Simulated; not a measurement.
# Cl₂GaHSe: a spread of methods and bases, part 2 of 2

Gaussian basis; the settings change from run to run. The steps go on from the part before.

## (7) PBE0-DH/STO-3G

Options: multiplicity 3, a point charge of 2.00 e beside it.

File in.yaml:

```yaml
crystal:
  periodic: [false, false, false]
  atoms:
    - {symbol: Cl, position_ang: [1.565163, -0.816295, 1.955063]}
    - {symbol: Ga, position_ang: [0.270790, -0.384515, 0.326106]}
    - {symbol: Cl, position_ang: [-0.593279, -2.024805, -0.717044]}
    - {symbol: Se, position_ang: [-0.155413, 1.797256, -0.258205]}
    - {symbol: H, position_ang: [-1.037461, 1.354659, -1.347320]}
basis:
  gaussian: {orbitals: STO-3G, point_charges: [{charge: 2.00, position_ang: [6.157, -0.821, -0.979]}]}
magnetization: {spin_polarized: true, initial_magnetization: 2}
hamiltonian: {xc: {name: PBE0-DH}}
output: {forces: true}
```

Launch:

```sh
$ dft run in.yaml --threads 4 --pin off --events-out ev --progress --plain --max-ram 10444MiB
```

The log of the run:

```text
Functional definition: PBE0-DH
  name "PBE0-DH"
  cite "Brémond & Adamo, J. Chem. Phys. 135, 024106 (2011) doi:10.1063/1.3604569"
  cite "Perdew, Burke & Ernzerhof, Phys. Rev. Lett. 77, 3865 (1996) doi:10.1103/PhysRevLett.77.3865"
  parameter a = 1/2
  parameter c = 1/8
  exchange = (1 - a)*pbe_x + a*exact_x
  correlation = (1 - c)*pbe_c + c*(mp2_os + mp2_ss)
570 factors; integrals over basis functions are off by at most 1.7e-5 eV
mean field evaluation 1: about -140931.2702 eV, gradient 2.0e2 eV
mean field evaluation 2: about -140931.3142 eV, gradient 2.0e2 eV
mean field evaluation 4: about -140713.6825 eV, gradient 1.7e2 eV
mean field evaluation 8: about -141156.7571 eV, gradient 1.8e0 eV
mean field evaluation 16: about -141156.8277 eV, gradient 4.5e-2 eV
mean field evaluation 32: about -141156.8969 eV, gradient 3.0e-4 eV
mean field evaluation 64: about -141156.8500 eV, gradient 5.9e-2 eV
mean field evaluation 96: about -141156.8929 eV, gradient 1.6e-5 eV
mean field evaluation 128: about -141143.0541 eV, gradient 2.8e1 eV
mean field evaluation 160: about -141145.7061 eV, gradient 7.7e0 eV
mean field -141156.89689799 eV, -5187.4202814200 hartree, gradient 5.9e-7 eV, S^2 2.007249; 6 other end points of the search recorded, 0 dependent functions left out
28 core orbitals not correlated: weight in the atoms' cores, before any rotation towards them, 0.999 or more for the frozen orbitals, at most 0.000 for the correlated occupied ones
reference -141156.89690906 eV, -5187.4202818268 hartree; 23, 21 occupied and 4, 6 virtual orbitals, 570 factors
second order -2.15808271 eV of doubles, -0.00000000 eV of singles
the calculation of the forces begins
Total energy: -141157.16666940 eV, -5187.4301953364 hartree
Atom 0 at     1.565163    -0.816295     1.955063 Å, force     0.562223    -0.246017     0.985659 eV/Å
Atom 1 at     0.270790    -0.384515     0.326106 Å, force     0.449751     0.368011    -0.890232 eV/Å
Atom 2 at    -0.593279    -2.024805    -0.717044 Å, force    -0.549797    -0.744439    -0.210262 eV/Å
Atom 3 at    -0.155413     1.797256    -0.258205 Å, force    -0.433832     0.545475    -0.086669 eV/Å
Atom 4 at    -1.037461     1.354659    -1.347320 Å, force     0.032828     0.104114     0.126872 eV/Å
Dipole moment:    -0.472842     0.453007    -0.348025 e Å
```

It took 24 s on 4 threads of Arm Neoverse V2, shared host.

Largest force 1.161 eV/Å, dipole 3.56 D, ⟨S²⟩ 2.007.

## (8) B2PLYP/STO-3G

Set apart from the defaults: coordinates scaled by 0.96, a grid of angular degree 47, relativity set to scalar.

File in.yaml:

```yaml
crystal:
  periodic: [false, false, false]
  atoms:
    - {symbol: Cl, position_ang: [1.502556, -0.783644, 1.876861]}
    - {symbol: Ga, position_ang: [0.259959, -0.369134, 0.313062]}
    - {symbol: Cl, position_ang: [-0.569548, -1.943813, -0.688362]}
    - {symbol: Se, position_ang: [-0.149197, 1.725366, -0.247877]}
    - {symbol: H, position_ang: [-0.995962, 1.300472, -1.293427]}
basis:
  gaussian: {orbitals: STO-3G, final_grid: {core_spheres: 20, valence_spheres: 16, degree: 47}}
hamiltonian: {xc: {name: B2PLYP}, pseudopotentials: {relativity: scalar}}
```

The command is unchanged.

The log of the run:

```text
Functional definition: B2PLYP
  name "B2PLYP"
  cite "Grimme, J. Chem. Phys. 124, 034108 (2006) doi:10.1063/1.2148954"
  cite "Becke, Phys. Rev. A 38, 3098 (1988) doi:10.1103/PhysRevA.38.3098"
  cite "Lee, Yang & Parr, Phys. Rev. B 37, 785 (1988) doi:10.1103/PhysRevB.37.785"
  parameter a = 0.53
  parameter c = 0.27
  exchange = (1 - a)*b88_x + a*exact_x
  correlation = (1 - c)*lyp_c + c*(mp2_os + mp2_ss)
571 factors; integrals over basis functions are off by at most 2.2e-5 eV
mean field evaluation 1: about -142006.8093 eV, gradient 2.7e2 eV
mean field evaluation 2: about -142006.8595 eV, gradient 2.7e2 eV
mean field evaluation 4: about -142022.8667 eV, gradient 2.0e2 eV
mean field evaluation 8: about -142198.7493 eV, gradient 1.8e0 eV
mean field evaluation 16: about -142198.7649 eV, gradient 5.7e-4 eV
mean field evaluation 32: about -142138.7784 eV, gradient 8.9e1 eV
mean field evaluation 64: about -142149.6507 eV, gradient 7.1e1 eV
mean field -142198.76490385 eV, -5225.7082244317 hartree, gradient 9.0e-6 eV, S^2 0.000000; 2 other end points of the search recorded, 0 dependent functions left out
28 core orbitals not correlated: weight in the atoms' cores, before any rotation towards them, 1.000 or more for the frozen orbitals, at most 0.000 for the correlated occupied ones
reference -142198.76501923 eV, -5225.7082286720 hartree; 22, 22 occupied and 5, 5 virtual orbitals, 571 factors
second order -3.61535557 eV of doubles, -0.00000000 eV of singles
Total energy: -142199.74116524 eV, -5225.7441013760 hartree
Relativity: scalar
```

Run time: 2.2 s. Hardware: 4 threads of Arm Neoverse V2, shared host.

## (9) wPBEh/def2-mTZVPP

This run has charge +1, multiplicity 2, atoms shaken by 0.08 Å, high accuracy.

File in.yaml:

```yaml
crystal:
  periodic: [false, false, false]
  atoms:
    - {symbol: Cl, position_ang: [1.608228, -0.839756, 2.043834]}
    - {symbol: Ga, position_ang: [0.289387, -0.334275, 0.471396]}
    - {symbol: Cl, position_ang: [-0.588683, -2.116599, -0.689132]}
    - {symbol: Se, position_ang: [-0.137807, 1.875428, -0.245271]}
    - {symbol: H, position_ang: [-0.873540, 1.177140, -1.313402]}
basis:
  gaussian: {orbitals: def2-mTZVPP}
total_charge: 1
magnetization: {spin_polarized: true, initial_magnetization: 1}
hamiltonian: {xc: {name: wPBEh}}
accuracy: high
output: {forces: true}
```

Same command.

The log of the run:

```text
Functional definition: wPBEh
  name "wPBEh"
  cite "Heyd, Scuseria & Ernzerhof, J. Chem. Phys. 118, 8207 (2003) doi:10.1063/1.1564060"
  cite "Krukau, Vydrov, Izmaylov & Scuseria, J. Chem. Phys. 125, 224106 (2006) doi:10.1063/1.2404663"
  cite "Heyd & Scuseria, J. Chem. Phys. 120, 7274 (2004) doi:10.1063/1.1668634"
  cite "Ernzerhof & Perdew, J. Chem. Phys. 109, 3313 (1998) doi:10.1063/1.476928"
  cite "Perdew, Burke & Ernzerhof, Phys. Rev. Lett. 77, 3865 (1996) doi:10.1103/PhysRevLett.77.3865"
  parent pbe
  parameter a = 0.25
  parameter omega = 0.11/bohr
  exchange = wpbe_x - a*pbe_x_sr(omega) + a*exact_x_sr(omega)
  correlation = pbe_c
2319 factors; integrals over basis functions are off by at most 5.6e-9 eV
109 factors; integrals over basis functions are off by at most 1.9e-9 eV
mean field evaluation 1: about -142756.8751 eV, gradient 3.0e1 eV
mean field evaluation 2: about -142728.0076 eV, gradient 7.4e1 eV
mean field evaluation 4: about -142756.1254 eV, gradient 2.3e1 eV
mean field evaluation 8: about -142761.4516 eV, gradient 7.6e-1 eV
mean field evaluation 16: about -142761.4647 eV, gradient 5.9e-3 eV
mean field evaluation 32: about -142761.4647 eV, gradient 7.9e-7 eV
mean field evaluation 64: about -142761.2556 eV, gradient 1.4e0 eV
mean field -142761.46474488 eV, -5246.3870621782 hartree, gradient 5.4e-8 eV, S^2 0.754985; 8 other end points of the search recorded, 0 dependent functions left out
the calculation of the forces begins
reference -142761.46474807 eV, -5246.3870622951 hartree; 50, 49 occupied and 81, 82 virtual orbitals, 2319 factors
Total energy: -142761.46474807 eV, -5246.3870622951 hartree
Atom 0 at     1.608228    -0.839756     2.043834 Å, force    -0.286383     0.385220    -0.282655 eV/Å
Atom 1 at     0.289387    -0.334275     0.471396 Å, force    -0.014515    -3.103687    -0.143281 eV/Å
Atom 2 at    -0.588683    -2.116599    -0.689132 Å, force     0.675479     2.028091     0.953966 eV/Å
Atom 3 at    -0.137807     1.875428    -0.245271 Å, force    -0.156761     0.463271    -0.185877 eV/Å
Atom 4 at    -0.873540     1.177140    -1.313402 Å, force    -0.217820     0.227104    -0.342153 eV/Å
Dipole moment:    -0.288715     1.011376    -0.367791 e Å
```

Wall time 18 s (4 threads of Arm Neoverse V2, shared host); peak memory 1.1 GiB.

Largest force 3.107 eV/Å, ⟨S²⟩ 0.755.

## (10) HF/aug-cc-pVTZ

Options: charge +1, multiplicity 2, restricted open-shell orbitals, a point charge of 2.00 e beside it, the search for lower states set to full.

File in.yaml:

```yaml
crystal:
  periodic: [false, false, false]
  atoms:
    - {symbol: Cl, position_ang: [1.565163, -0.816295, 1.955063]}
    - {symbol: Ga, position_ang: [0.270790, -0.384515, 0.326106]}
    - {symbol: Cl, position_ang: [-0.593279, -2.024805, -0.717044]}
    - {symbol: Se, position_ang: [-0.155413, 1.797256, -0.258205]}
    - {symbol: H, position_ang: [-1.037461, 1.354659, -1.347320]}
basis:
  gaussian: {orbitals: aug-cc-pVTZ, point_charges: [{charge: 2.00, position_ang: [4.432, 0.870, 0.411]}]}
total_charge: 1
magnetization: {spin_polarized: false, initial_magnetization: 1}
hamiltonian: {xc: {name: HF}}
scf: {lower_state_search: full}
```

Same command.

The log of the run:

```text
Functional definition: HF
  name "HF"
  cite "Fock, Z. Phys. 61, 126 (1930) doi:10.1007/BF01340294"
  parent pbe
  exchange = exact_x
  correlation = 0
2020 factors; their error is unknown
mean field evaluation 1: about -142648.2461 eV, gradient 3.0e1 eV
mean field evaluation 2: about -142644.7315 eV, gradient 4.0e1 eV
mean field evaluation 4: about -142651.3328 eV, gradient 8.5e0 eV
mean field evaluation 8: about -142651.6511 eV, gradient 2.1e-1 eV
mean field evaluation 16: about -142650.5980 eV, gradient 3.0e1 eV
mean field evaluation 32: about -142652.7613 eV, gradient 1.6e0 eV
mean field evaluation 64: about -142652.0659 eV, gradient 3.3e0 eV
mean field evaluation 96: about -142652.5595 eV, gradient 5.1e0 eV
mean field evaluation 128: about -142548.3678 eV, gradient 3.8e2 eV
mean field evaluation 160: about -142566.8578 eV, gradient 2.7e2 eV
mean field evaluation 192: about -142639.1016 eV, gradient 6.0e1 eV
mean field evaluation 224: about -142636.1411 eV, gradient 6.5e1 eV
mean field evaluation 256: about -142645.3729 eV, gradient 4.2e1 eV
mean field -142654.00601974 eV, -5242.4380268672 hartree, gradient 2.2e-5 eV, S^2 0.750000; 8 other end points of the search recorded, 0 dependent functions left out
reference -142654.00601974 eV, -5242.4380268672 hartree; 50, 49 occupied and 191, 192 virtual orbitals, 2020 factors
Total energy: -142654.00601974 eV, -5242.4380268672 hartree
```

It took 45 s on 4 threads of Arm Neoverse V2, shared host; peak memory 1.2 GiB.

## (11) All runs side by side

| level | charge | multiplicity | geometry | functions | energy (eV) | time |
| --- | --- | --- | --- | --- | --- | --- |
| wPBEh/def2-SVPD | 0 | 3 | scaled | 141 | -142743.602 | 32 s |
| r2SCAN/def2-TZVP | 1 | 2 | scaled | 176 | -142781.965 | 15 s |
| wB97/ANO-RCC-VTZP | 0 | 1 | shaken | 168 | -144171.931 | 13 s |
| revPBE0/aug-cc-pVDZ | 0 | 1 | scaled | 135 | -142780.059 | 3.7 s |
| wPBEh/6-31G | 0 | 1 | relaxed | 86 | -142749.209 | 1.8 s |
| PBE0-DH/STO-3G | 0 | 3 | relaxed, point charge | 55 | -141157.167 | 24 s |
| B2PLYP/STO-3G | 0 | 1 | scaled | 55 | -142199.741 | 2.2 s |
| wPBEh/def2-mTZVPP | 1 | 2 | shaken | 131 | -142761.465 | 18 s |
| HF/aug-cc-pVTZ | 1 | 2 | relaxed, point charge | 241 | -142654.006 | 45 s |

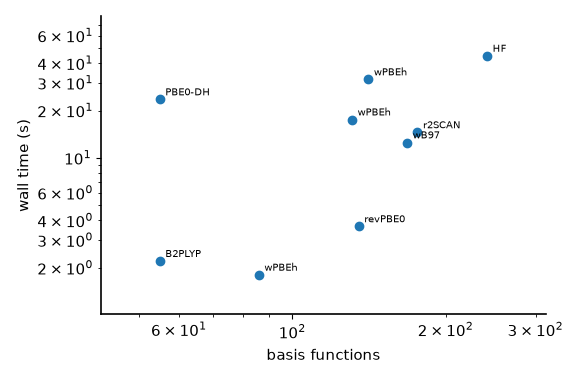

Wall time against the number of basis functions (shared host).

## (12) What came out

The summary covers parts 1 to 2.

| quantity | value |
| --- | --- |
| runs | 9 |
| quickest | wPBEh/6-31G, 1.8 s |
| slowest | HF/aug-cc-pVTZ, 45 s |

**Reading.** The runs differ in state or geometry as well as level, so their energies can't be set against each other. Run time spans a factor of 25, from wPBEh/6-31G to HF/aug-cc-pVTZ. The jobs differ in tasks and options as well as level. At the PBE0-D4/def2-TZVP geometry and in the same state, the sound runs without point charges leave forces up to 1.06 eV/Å (wPBEh/6-31G), against 2.3 eV/Å where the atoms were moved.
